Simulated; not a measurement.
# How the atoms of SrGaSiH vibrate

SrGaSiH, trigonal, space group P3m1 (No. 156); a = 4.109 Å and c = 4.768 Å. The arrows show how the atoms move in three of the vibrations at the zone centre; half a period later all arrows turn round. Modes computed with LDA by linear response (a plane-wave cutoff of 420 eV and 9 × 9 × 8 k-points), at the computed lattice constants.

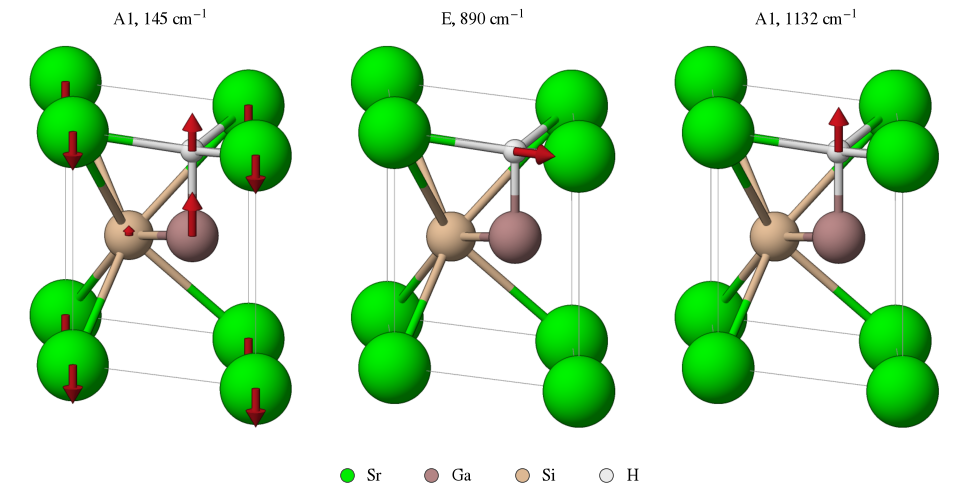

The A1 mode at 145 cm⁻¹: Ga has 50 % of the kinetic energy. The E mode at 890 cm⁻¹ is twofold, so the motion can also point elsewhere; in it the Sr atom, the Ga atom and the Si atom stay at rest and the H atom moves. The A1 mode at 1132 cm⁻¹: the Sr atom, the Ga atom and the Si atom stay at rest and the H atom moves.

Run time: 57 s on 4 threads of Arm Neoverse V2, shared host (DFPT phonons, LDA, SrGaSiH, 4 atoms, k-mesh 9×9×8, cutoff 420 eV).
